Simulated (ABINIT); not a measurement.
# Bands of AlAs along high-symmetry lines

AlAs in the cubic space group F4̄3m, a = 5.661 Å. The plot shows bands computed with LDA in ABINIT (a plane-wave cutoff of 1197 eV). Dots are the computed points. Zero is the top of the valence band.

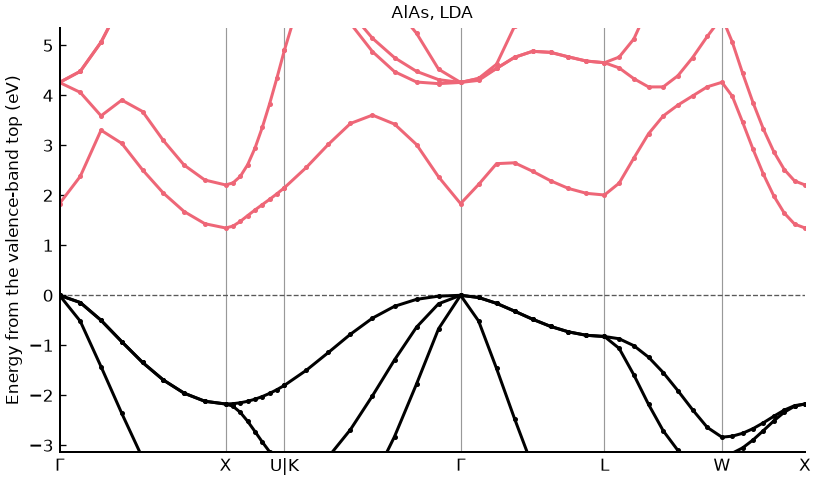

Along this path the valence-band top lies at Γ and the conduction-band bottom at X. The gap between them is 1.35 eV and indirect; the smallest vertical gap is 1.83 eV, at Γ. Gaps from LDA tend to fall short of measured ones, often by a third or more. The run leaves out spin–orbit coupling, which splits some of these bands by up to a few tenths of an eV.

| point | highest filled (eV) | lowest empty (eV) | difference (eV) |
| --- | --- | --- | --- |
| Γ | 0.00 | 1.83 | 1.83 |
| X | −2.17 | 1.35 | 3.52 |
| U | −1.80 | 2.15 | 3.95 |
| K | −1.80 | 2.15 | 3.95 |
| L | −0.82 | 2.01 | 2.83 |
| W | −2.84 | 4.26 | 7.10 |

Wall times in the study that this comes from, which may hold more runs than are used here (ABINIT, LDA, AlAs, 2 atoms, cutoff 44 Ha), all on 4 MPI ranks of Arm Neoverse V2, shared host:

| run | k-mesh | wall time |
| --- | --- | --- |
| SCF | 6×6×6 | 11 s |
| bands | – | 15 s |

Each time is that of one step. Some steps read the files of earlier runs, which need not all be listed here.
